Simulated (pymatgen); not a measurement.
# K₂CuPbN₆O₁₂ seen with X-rays and with neutrons

K₂CuPbN₆O₁₂ (space group Fm3̄, No. 202), a = 10.672 Å. The two patterns below are simulations from the same structure, for Cr Kα radiation (2.2910 Å) and neutrons of 2.52 Å (without magnetic scattering). The axis d doesn’t depend on the wavelength, so lines of the same planes stand at the same place.

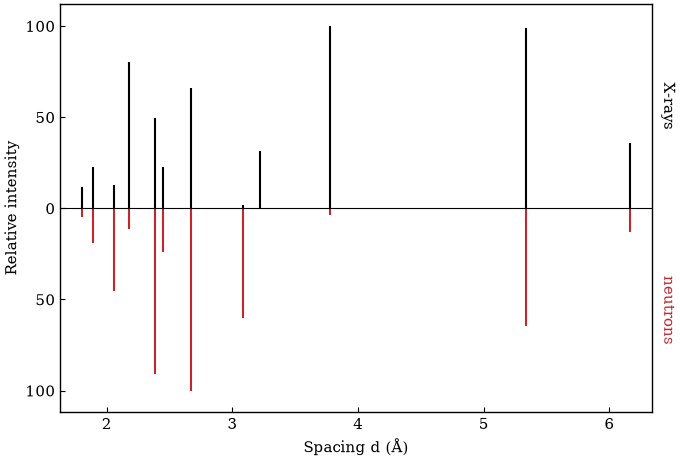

In the range that both cover, (220) (d = 3.773 Å) is the strongest line with X-rays and (400) (d = 2.668 Å) with neutrons. (222) goes from 2 % with X-rays to 60 % with neutrons. (220) goes from 100 % with X-rays to 4 % with neutrons. X-rays scatter from electrons, so Pb with 82 of them outweighs N with 7, and the atoms' scattering falls off towards small d. Neutrons scatter from nuclei, without such a fall-off, and with scattering lengths that have nothing to do with the number of electrons: 9.4 fm for Pb, 7.7 fm for Cu, 3.7 fm for K, 5.8 fm for O and 9.4 fm for N. Both patterns are scaled to their strongest line in the range shown; lines under about 0.5 % are missing.

Run times and hardware (pymatgen, K2CuPbN6O12), all on 1 thread of Arm Neoverse V1, shared host:

| run | wall time |
| --- | --- |
| X-ray powder pattern | 1.5 s |
| neutron powder pattern | 1.6 s |
